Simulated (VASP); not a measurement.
# Neighbours in LaSb, shell by shell

LaSb in the cubic space group Fm3̄m, with a = 6.409 Å. This is the relaxed structure, by LDA in VASP.

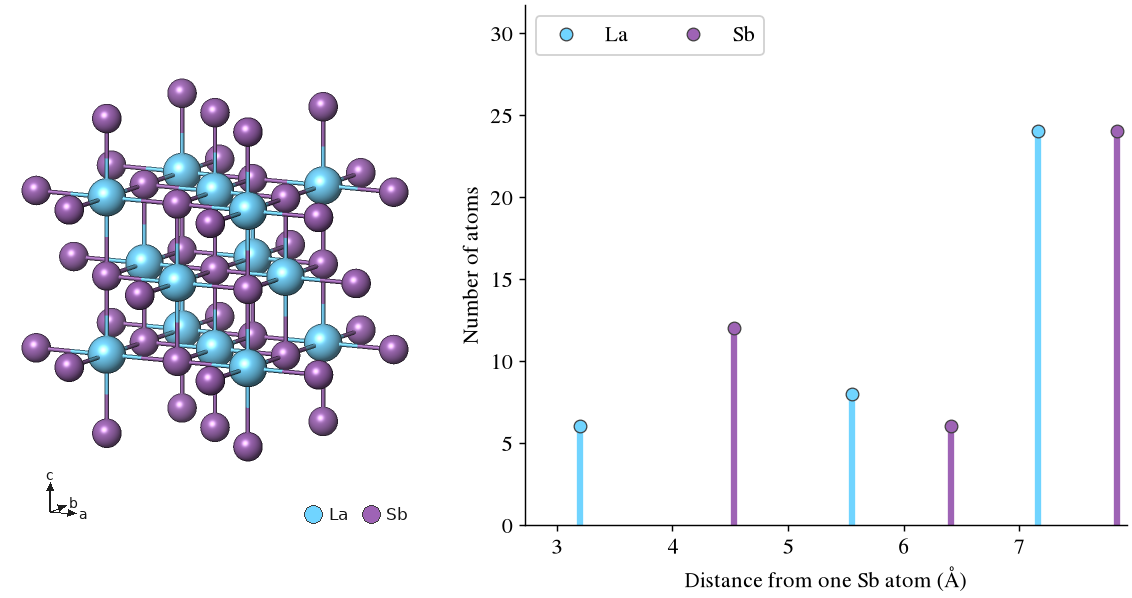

Counting outward from one Sb, the atoms come in shells: 6 La at 3.20 Å, 12 Sb at 4.53 Å, 8 La at 5.55 Å and 6 Sb at 6.41 Å. These are the distances at which a pair distribution function of the crystal peaks. The nearest other Sb atoms lie 4.53 Å away, 1.41 times as far as the first shell.

| distance (Å) | element | atoms |
| --- | --- | --- |
| 3.204 | La | 6 |
| 4.532 | Sb | 12 |
| 5.550 | La | 8 |
| 6.409 | Sb | 6 |
| 7.165 | La | 24 |
| 7.849 | Sb | 24 |

The relaxed cell's volume is 3.7 % smaller than the measured one.

The run (VASP, cell relaxation, LDA, LaSb, 2 atoms, k-mesh 5×5×5, cutoff 520 eV) took 15 s on 2 MPI ranks of AMD EPYC 9R14 (Zen 4), shared host.
